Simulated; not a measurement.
# Monolayer T-TaS2, strain +3 %: surface electronic structure, part 2 of 2

Wanted: the bands by layer, the work function or ionisation potential, and valence spectra of monolayer T-TaS2, strain +3 %. The plain 1×1 cell leaves out the charge-density wave that the real sheet forms. Spin–orbit coupling is left out of the bands unless a step names it.

DFT, PBEsol, plane-wave PAW, scalar-relativistic; PAW set soft_1.

So far, work function, upper face (eV): step 2 (relaxing the atoms) 4.91.

## Step 3: Bands by layer (continued)

Peaks of A(k,E) at the labelled points: for each region the eleven nearest the zero at most, each over 6 % of that point's highest, and the highest may be left out; weight and spread sum the levels within three half widths or 0.3 eV, so near peaks share levels. Peaks of the spectral function, the first 40 of 59 rows:

| point | weight on | E (eV) | A (1/eV) | weight near the peak | rms spread of levels (eV) |
| --- | --- | --- | --- | --- | --- |
| K | total | -5.3 | 8.077 | 6 | 0.101 |
| K | total | -3.52 | 8.444 | 6 | 0.083 |
| K | total | 0.9 | 3.674 | 2 | 0 |
| K | total | 1.62 | 6.643 | 4 | 0 |
| K | total | 4.18 | 6.427 | 4 | 0 |
| K | top | -5.32 | 2.208 | 1.673 | 0.103 |
| K | top | -3.5 | 2.554 | 1.867 | 0.086 |
| K | top | 0.9 | 0.306 | 0.144 | 0 |
| K | top | 1.62 | 0.936 | 0.57 | 0 |
| K | top | 4.18 | 1.181 | 0.736 | 0 |
| K | middle | -5.3 | 1.495 | 1.032 | 0.087 |
| K | middle | -3.54 | 1.971 | 1.263 | 0.047 |
| K | middle | 0.9 | 2.103 | 1.163 | 0 |
| K | middle | 1.62 | 3.582 | 2.159 | 0 |
| K | middle | 4.18 | 2.67 | 1.659 | 0 |
| Γ | total | -6.06 | 3.296 | 2 | 0 |
| Γ | total | -4.24 | 6.497 | 4 | 0 |
| Γ | total | -2.46 | 3.47 | 2 | 0 |
| Γ | total | -1.04 | 6.805 | 4 | 0 |
| Γ | total | -0.1 | 6.931 | 4 | 0 |
| Γ | total | 0.64 | 3.778 | 2 | 0 |
| Γ | total | 4.06 | 7.952 | 6 | 0.132 |
| Γ | top | -6.06 | 0.818 | 0.5 | 0 |
| Γ | top | -4.24 | 1.14 | 0.694 | 0 |
| Γ | top | -2.46 | 1.018 | 0.594 | 0 |
| Γ | top | -1.04 | 2.43 | 1.488 | 0 |
| Γ | top | -0.1 | 0.662 | 0.308 | 0 |
| Γ | top | 0.64 | 0.816 | 0.458 | 0 |
| Γ | top | 4.06 | 2.326 | 1.844 | 0.136 |
| Γ | middle | -6.06 | 1.246 | 0.76 | 0 |
| Γ | middle | -4.24 | 2.497 | 1.549 | 0 |
| Γ | middle | -2.46 | 0.529 | 0.288 | 0 |
| Γ | middle | -1.02 | 0.479 | 0.181 | 0 |
| Γ | middle | -0.1 | 3.563 | 2.189 | 0 |
| Γ | middle | 0.62 | 1.014 | 0.475 | 0 |
| Γ | middle | 4.04 | 2.338 | 1.512 | 0.077 |
| M | total | -6.72 | 3.276 | 2 | 0 |
| M | total | -4.74 | 3.922 | 4 | 0.281 |
| M | total | -4.14 | 6.43 | 4 | 0.051 |
| M | total | -2.8 | 3.786 | 4 | 0.276 |

The DOS has structure finer than the step of the table below, so its rows give means over 2 eV, whole bins alone (the curve runs from -16.4 to 4.97 eV). Peaks (eV: height): total -13.0: 6.34, -5.0: 4.63, -4.1: 6.86, -2.7: 4.18; S 3p -5.0: 3.26, -4.1: 4.10, -2.7: 3.51, -1.9: 2.24; Ta 5d -4.1: 2.45, 0.2: 1.64, 1.6: 1.98, 2.3: 2.88; S 3s -13.0: 5.21; Ta 6s -14.0: 0.270, -13.6: 0.259, 2.3: 0.243, 4.9: 0.344.

* holds the states left over by the projection beside any projected weight of its own. The DOS by E, zero at the Fermi level; means over each step; values in states/eV/cell:

| E (eV) | total | S 3p | Ta 5d | S 3s | Ta 6s | Ta 6p* |
| --- | --- | --- | --- | --- | --- | --- |
| -14 | 1.31 | 0.0249 | 0.149 | 0.966 | 0.161 | 0.00785 |
| -12 | 0.689 | 0.00943 | 0.0722 | 0.590 | 0.00908 | 0.00633 |
| -10 | 0 | 0 | 0 | 0 | 0 | 0 |
| -8 | 1.2e-4 | 6.8e-5 | 3.3e-5 | 0 | 1.9e-5 | 0 |
| -6 | 1.57 | 0.969 | 0.398 | 0.0676 | 0.113 | 0.0266 |
| -4 | 2.80 | 1.86 | 0.781 | 0.0806 | 0.0326 | 0.0494 |
| -2 | 1.63 | 1.39 | 0.173 | 0.0252 | 0.00735 | 0.0318 |
| 0 | 1.29 | 0.337 | 0.886 | 0.0150 | 0.0148 | 0.0408 |
| 2 | 1.70 | 0.319 | 1.29 | 0.00303 | 0.0466 | 0.0407 |

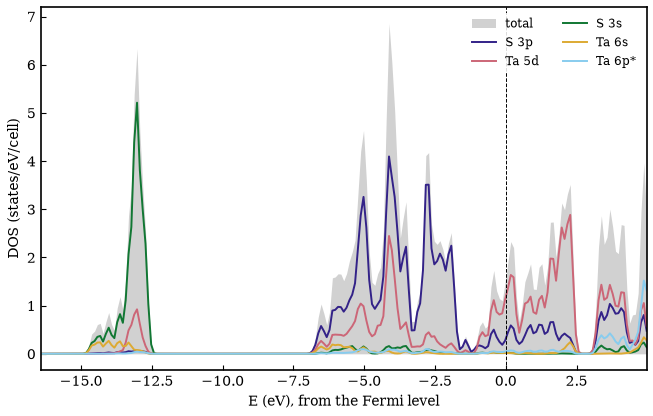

DOS against E.

Sums over each group's atoms; a table of it gives point samples, which can step over narrow peaks. DOS of the group against E, zero at the Fermi level; values in states/eV:

| E (eV) | layer 2: Ta 5d | layer 1: S 3p | layer 3: S 3p | layer 1: S 3s | layer 3: S 3s | layer 2: Ta 6s |
| --- | --- | --- | --- | --- | --- | --- |
| -16 | 0 | 0 | 0 | 0 | 0 | 0 |
| -14 | 0.00787 | 0.0118 | 0.0118 | 0.226 | 0.226 | 0.220 |
| -12 | 0 | 0 | 0 | 0 | 0 | 0 |
| -10 | 0 | 0 | 0 | 0 | 0 | 0 |
| -8 | 0 | 0 | 0 | 0 | 0 | 0 |
| -6 | 0.386 | 0.457 | 0.457 | 0.0385 | 0.0385 | 0.180 |
| -4 | 1.88 | 1.73 | 1.73 | 0.0599 | 0.0599 | 0.0234 |
| -2 | 0.193 | 1.06 | 1.06 | 0.00732 | 0.00732 | 0.00104 |
| 0 | 1.19 | 0.171 | 0.171 | 0.0110 | 0.0110 | 0.0180 |
| 2 | 2.42 | 0.195 | 0.195 | 0.00362 | 0.00362 | 0.0861 |
| 4 | 1.13 | 0.448 | 0.448 | 0.0439 | 0.0439 | 0.00373 |

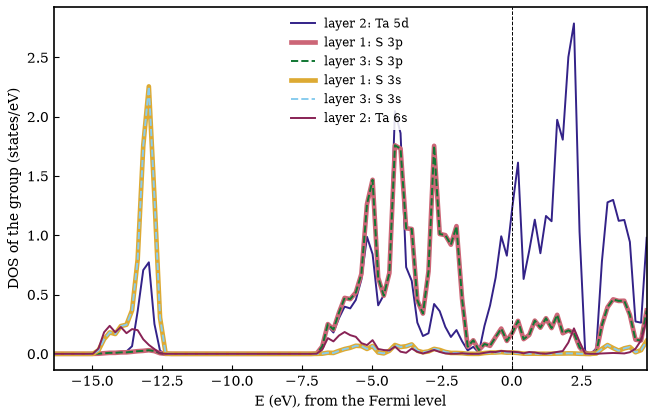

DOS of the group against E.

This run's widths, added to any smearing of the DOS itself: Gaussian 0.6 eV, Lorentzian 0.1 eV plus 0.03 an eV of depth. Table of intensity by binding energy, zero at the Fermi level; values in % of the maximum within 13 eV:

| binding energy (eV) | 21.2 eV | 60 eV | 150 eV | 1486.7 eV | 5950 eV |
| --- | --- | --- | --- | --- | --- |
| -1 | 0.867 | 0.866 | 0.758 | 0.770 | 0.631 |
| 0 | 23.2 | 18.6 | 8.07 | 21.3 | 19.1 |
| 1 | 15.9 | 14.2 | 10.0 | 13.8 | 11.7 |
| 2 | 37.1 | 43.1 | 59.2 | 22.0 | 11.4 |
| 3 | 46.5 | 52.9 | 68.0 | 31.1 | 19.1 |
| 4 | 98.8 | 99.2 | 99.5 | 76.8 | 57.6 |
| 5 | 66.0 | 69.1 | 75.4 | 50.2 | 37.2 |
| 6 | 31.5 | 33.6 | 35.4 | 26.8 | 22.4 |
| 7 | 6.00 | 6.42 | 6.67 | 5.24 | 4.49 |
| 8 | 1.12 | 1.54 | 1.62 | 1.37 | 1.19 |
| 9 | 0.573 | 1.18 | 1.24 | 1.20 | 1.11 |
| 10 | 0.362 | 1.41 | 1.47 | 1.60 | 1.56 |
| 11 | 0.252 | 2.61 | 2.70 | 3.19 | 3.17 |
| 12 | - | 11.4 | 11.8 | 14.3 | 14.3 |
| 13 | - | 79.7 | 80.9 | 101 | 101 |
| 14 | - | 24.1 | 25.7 | 31.4 | 33.5 |
| 15 | - | 5.33 | 5.82 | 7.02 | 7.74 |
| 16 | - | 1.53 | 1.61 | 1.94 | 2.03 |

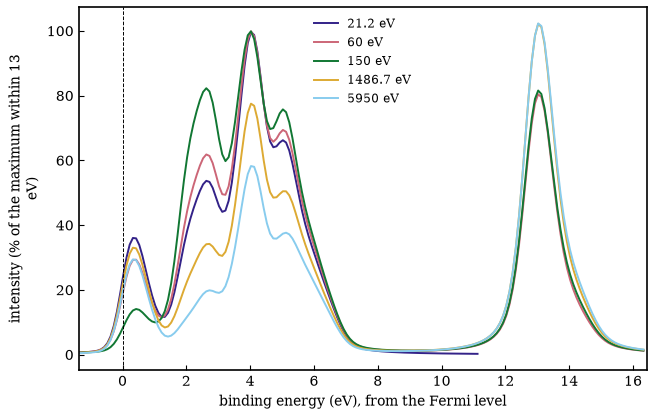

Intensity against binding energy.

Maxima picked by a test of local sharpness, so broad peaks and shoulders can be missing; peaks within 0.45 eV of a curve's cut are left out. Valence peaks, by row:

| photon energy (eV) | binding energy (eV) | height (% of the maximum within 13 eV) | main shell | its share (%) |
| --- | --- | --- | --- | --- |
| 21.2 | 5.05 | 66.25 | S 3p | 52.9 |
| 21.2 | 4.05 | 100 | Ta 5d | 53.89 |
| 21.2 | 2.65 | 53.78 | S 3p | 73.77 |
| 21.2 | 0.35 | 36.27 | Ta 5d | 84.95 |
| 60 | 13.05 | 80.67 | S 3s | 85.76 |
| 60 | 5.05 | 69.48 | S 3p | 63.58 |
| 60 | 4.05 | 100 | S 3p | 57.86 |
| 60 | 2.65 | 61.93 | S 3p | 80.75 |
| 60 | 0.4 | 29.52 | Ta 5d | 73.78 |
| 150 | 13.05 | 81.75 | S 3s | 96.67 |
| 150 | 5.05 | 75.82 | S 3p | 92.07 |
| 150 | 4 | 100 | S 3p | 91.67 |
| 150 | 2.65 | 82.32 | S 3p | 96 |
| 150 | 0.45 | 14.11 | S 3p | 77.64 |
| 1487 | 13.05 | 102.5 | S 3s | 84.99 |
| 1487 | 5.1 | 50.59 | Ta 5d | 58.6 |
| 1487 | 4.05 | 77.8 | Ta 5d | 66.33 |
| 1487 | 2.7 | 34.3 | S 3p | 52.42 |
| 1487 | 0.35 | 33.21 | Ta 5d | 88.83 |
| 5950 | 13.05 | 102.7 | S 3s | 84.73 |
| 5950 | 5.1 | 37.68 | Ta 5d | 72.92 |
| 5950 | 4.05 | 58.54 | Ta 5d | 81.69 |
| 5950 | 2.75 | 19.87 | Ta 5d | 62.85 |
| 5950 | 0.35 | 29.57 | Ta 5d | 92.45 |

From the Fermi level. Planar mean, electrostatic potential against z:

| z (Å) | planar mean, electrostatic potential (eV) |
| --- | --- |
| 0 | 5.10 |
| 1 | 5.10 |
| 2 | 5.10 |
| 3 | 5.10 |
| 4 | 5.10 |
| 5 | 5.08 |
| 6 | 4.73 |
| 7 | -3.11 |
| 8 | -7.70 |
| 9 | -14.6 |
| 10 | -7.85 |
| 11 | -1.94 |
| 12 | 4.80 |
| 13 | 5.08 |
| 14 | 5.10 |
| 15 | 5.10 |
| 16 | 5.10 |
| 17 | 5.10 |

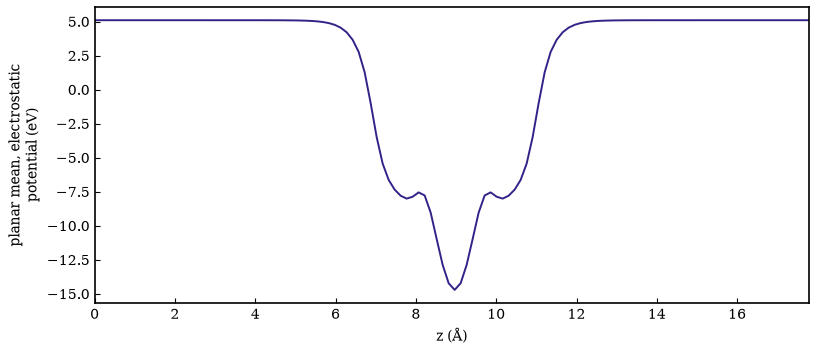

Planar mean, electrostatic potential, plotted against z.

The intensity has structure finer than the step of the table below, so its rows give means over 2 eV, whole bins alone (the curve runs from -16.4 to 1.38 eV). Peaks (eV: height): S K-beta -4.0: 100.0, -2.7: 86.8; S K-beta, E along x -4.0: 98.1; S K-beta, E along y -4.0: 98.1; S K-beta, E along z -4.0: 104, -2.6: 98.3; S L2,3 -13.0: 99.9.

Shapes are the site's partial DOS without matrix elements, which overweights lines from ligand s bands. Intensity against emission energy less the core level's binding energy, zero at the Fermi level; means over each step; values in % of the unpolarised maximum:

| emission energy less the core level's binding energy (eV) | S K-beta | S K-beta, E along x | S K-beta, E along y | S K-beta, E along z | S L2,3 | Ta L-beta5 |
| --- | --- | --- | --- | --- | --- | --- |
| -14 | 1.35 | 1.11 | 1.11 | 1.85 | 34.5 | 21.8 |
| -12 | 1.26 | 1.12 | 1.12 | 1.53 | 24.3 | 25.4 |
| -10 | 1.55 | 1.59 | 1.59 | 1.46 | 1.07 | 27.4 |
| -8 | 4.87 | 5.35 | 5.35 | 3.90 | 0.426 | 43.4 |
| -6 | 42.2 | 45.4 | 45.4 | 35.8 | 2.75 | 77.6 |
| -4 | 83.7 | 83.8 | 83.8 | 83.5 | 3.41 | 97.4 |
| -2 | 57.4 | 51.8 | 51.8 | 68.5 | 1.14 | 78.9 |
| 0 | 9.74 | 8.07 | 8.07 | 12.9 | 0.515 | 55.5 |

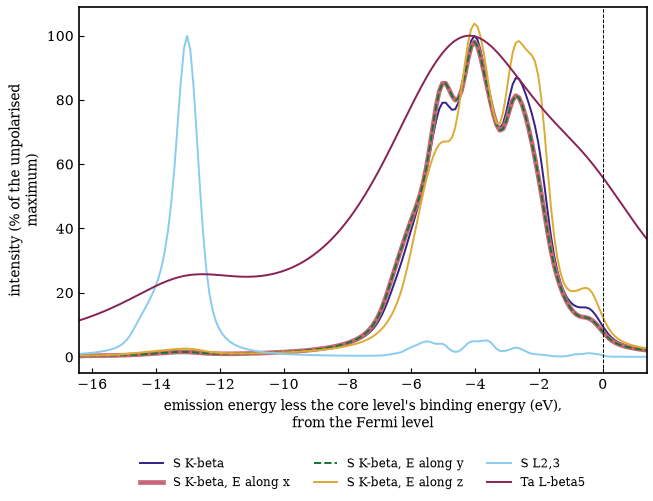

Intensity, plotted against emission energy less the core level's binding energy.

Sums over each group's atoms; left-over states aren't shared out by site. Site centres, by row:

| group | element | shell | occupied states | centre of occupied part (eV) | centre up to the window's top (eV) |
| --- | --- | --- | --- | --- | --- |
| layer 1 | S | 3s | 1.741 | -12.23 | -11.3 |
| layer 1 | S | 3p | 4.38 | -3.837 | -2.481 |
| layer 2 | Ta | 6s | 0.6628 | -9.605 | -6.143 |
| layer 2 | Ta | 5d | 3.84 | -4.632 | -0.6279 |
| layer 3 | S | 3s | 1.741 | -12.23 | -11.3 |
| layer 3 | S | 3p | 4.38 | -3.837 | -2.481 |

The broadened DOS, unweighted empty DOS by E, zero at the Fermi level; read off at these points:

| E (eV) | broadened DOS, unweighted empty DOS (states/eV/cell) |
| --- | --- |
| -0.50 | 0.0528 |
| 0.00 | 0.929 |
| 0.50 | 1.39 |
| 1.00 | 1.58 |
| 1.50 | 2.10 |
| 2.00 | 2.67 |
| 2.50 | 1.19 |
| 3.00 | 0.647 |
| 3.50 | 2.23 |
| 3.68 | 2.42 |
| 4.00 | 2.20 |

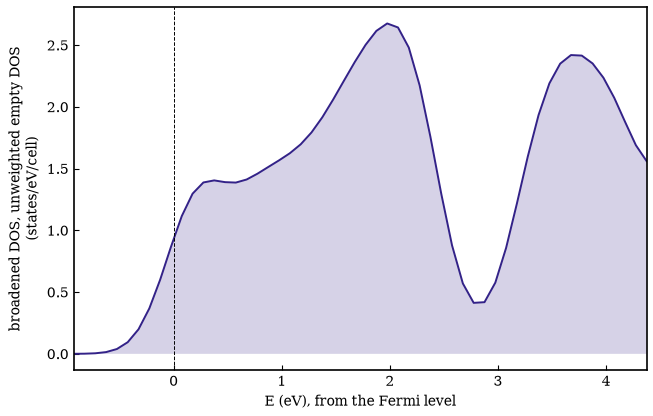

Broadened DOS, unweighted empty DOS, plotted against E.

The spectra weight each projected shell by its atomic cross section (Dirac–Hartree–Slater) and angular factor, for linear light with the analyser at 30° from the polarisation. Broadening, on top of any smearing of the DOS itself: a Gaussian of 0.6 eV and a Lorentzian of 0.1 eV plus 0.03 times the binding energy (full widths), Fermi edge at 20 K. Each atom is damped by exp[−depth/(λ cos θ)], θ = 75° from the normal, λ from the universal curve. The files freeze Ta 4f, so the spectra stop above those lines. Curves are cut 10 eV under the photon energy, above any shell that the free atom's threshold puts out of reach, or at the lower edge of the window: 11.2 eV at 21.2 eV, 16.4 eV at 60 eV, 16.4 eV at 150 eV, 16.4 eV at 1486.7 eV and 16.4 eV at 5950 eV. A star in tables and legends marks shells that hold the states left over by the projection (1.1 % of the filled ones), a stand-in for orbitals that the files don't project on. Dipole terms alone, which is rough above 3 keV; no background, satellites or final-state effects.

Share of each shell in the spectrum's area (%), by photon energy:

| shell | 21.2 eV | 60 eV | 150 eV | 1486.7 eV | 5950 eV |
| --- | --- | --- | --- | --- | --- |
| S 3s | 0.0 | 26.7 | 28.8 | 38.0 | 44.5 |
| S 3p | 51.4 | 45.9 | 68.3 | 18.8 | 4.9 |
| Ta 6s | 0.0 | 0.1 | 0.3 | 1.6 | 4.9 |
| Ta 5d | 48.3 | 27.2 | 2.6 | 41.4 | 45.0 |

Regions along c: top from 10.1 to 14.4 Å, middle from 8.4 to 9.6 Å.

States with weight above 0.08 nearest the zero at K of the zone, within the window kept, -6.7 to 4.2 eV (levels that the program groups as degenerate share a row):

| E (eV) | weight, total | weight, top | weight, middle | spin |
| --- | --- | --- | --- | --- |
| -3.55 | 2.00 | 0.55 | 0.58 | down |
| -3.55 | 2.00 | 0.55 | 0.58 | up |
| -3.38 | 1.00 | 0.39 | 0.05 | down |
| -3.38 | 1.00 | 0.39 | 0.05 | up |
| 0.89 | 1.00 | 0.07 | 0.58 | down |
| 0.89 | 1.00 | 0.07 | 0.58 | up |
| 1.63 | 2.00 | 0.28 | 1.08 | down |
| 1.63 | 2.00 | 0.28 | 1.08 | up |
| 4.18 | 2.00 | 0.37 | 0.83 | down |
| 4.18 | 2.00 | 0.37 | 0.83 | up |

States with weight above 0.08 nearest the zero at Γ of the zone, within the window kept, -6.7 to 4.2 eV (levels that the program groups as degenerate share a row):

| E (eV) | weight, total | weight, top | weight, middle | spin |
| --- | --- | --- | --- | --- |
| -2.46 | 1.00 | 0.30 | 0.14 | down |
| -2.46 | 1.00 | 0.30 | 0.14 | up |
| -1.04 | 2.00 | 0.74 | 0.09 | down |
| -1.04 | 2.00 | 0.74 | 0.09 | up |
| -0.10 | 2.00 | 0.15 | 1.09 | down |
| -0.10 | 2.00 | 0.15 | 1.09 | up |
| 0.64 | 1.00 | 0.23 | 0.24 | down |
| 0.64 | 1.00 | 0.23 | 0.24 | up |
| 4.04 | 2.00 | 0.56 | 0.69 | down |
| 4.04 | 2.00 | 0.56 | 0.69 | up |

States with weight above 0.08 nearest the zero at M of the zone, within the window kept, -6.7 to 4.2 eV (levels that the program groups as degenerate share a row):

| E (eV) | weight, total | weight, top | weight, middle | spin |
| --- | --- | --- | --- | --- |
| -2.80 | 1.00 | 0.31 | 0.20 | down |
| -2.80 | 1.00 | 0.31 | 0.20 | up |
| -2.25 | 1.00 | 0.34 | 0.10 | down |
| -2.25 | 1.00 | 0.34 | 0.10 | up |
| -0.92 | 1.00 | 0.20 | 0.32 | down |
| -0.92 | 1.00 | 0.20 | 0.32 | up |
| 2.01 | 1.00 | 0.01 | 0.83 | down |
| 2.01 | 1.00 | 0.01 | 0.83 | up |
| 2.41 | 1.00 | 0.03 | 0.71 | down |
| 2.41 | 1.00 | 0.03 | 0.71 | up |

The largest force component on a free atom is 0.174 eV/Å. The relaxation held a dispersion term that this run leaves out, so the two needn't agree; the term doesn't enter the levels. The work function differs by 0.19 eV from that of the relaxation's coarser mesh, a measure of the mesh error. The starting moments died away, so the state found is non-magnetic. At the Fermi level the DOS is 1.60 states/eV a cell, and on the broadened curves Ta 5d holds 74 % of the total there.

## Step 4: Summary of results

| Quantity | Value |
| --- | --- |
| work function | 5.10 eV |

**Reading.** The Fermi level of monolayer T-TaS2, strain +3 % lies 5.10 eV below the vacuum. At 21.2 eV the valence spectrum has its highest listed peaks within 10.8 eV at 0.3 eV (Ta 5d), 2.6 eV (S 3p), 4.0 eV (Ta 5d) and 5.0 eV (S 3p). At 1486.7 eV the valence spectrum has its highest listed peaks within 13 eV at 0.3 eV (Ta 5d), 2.7 eV (S 3p), 4.0 eV (Ta 5d) and 5.1 eV (Ta 5d), and the deeper S 3s line at 13.1 eV is higher still. The shell named is the one with most of the intensity, cross sections included, not always the one with most states there. This material forms a charge-density wave below an ordering temperature, which the 1×1 cell can't hold. The strain counts from the parent's lattice, not from this functional's own. Small or evenly spaced maxima in the DOS and spectra can be ripples of the k-mesh. Spin–orbit coupling is left out, which matters for the heavy atoms here.

What the underlying runs cost (TaS2, 3 atoms, cutoff 420 eV), all on 4 threads of Arm Neoverse V1, shared host:

| run | level | k-mesh | wall time |
| --- | --- | --- | --- |
| relaxation of atoms | PBEsol+D3(BJ), spin-polarised | 6×6×1 | 2.8 s |
| SCF, states at listed k-points and DOS | PBEsol, spin-polarised | 12×12×1 | 7.8 s |

[Hosts, paths, dates, database ids (printed as entryN), source tags and the programs' standing remarks are cut or masked in the printed files.]

[Maps of the electrostatic potential energy from the program leave out the sawtooth potential of an applied field or a dipole correction, so their vacuum need not be flat; work functions include it.]
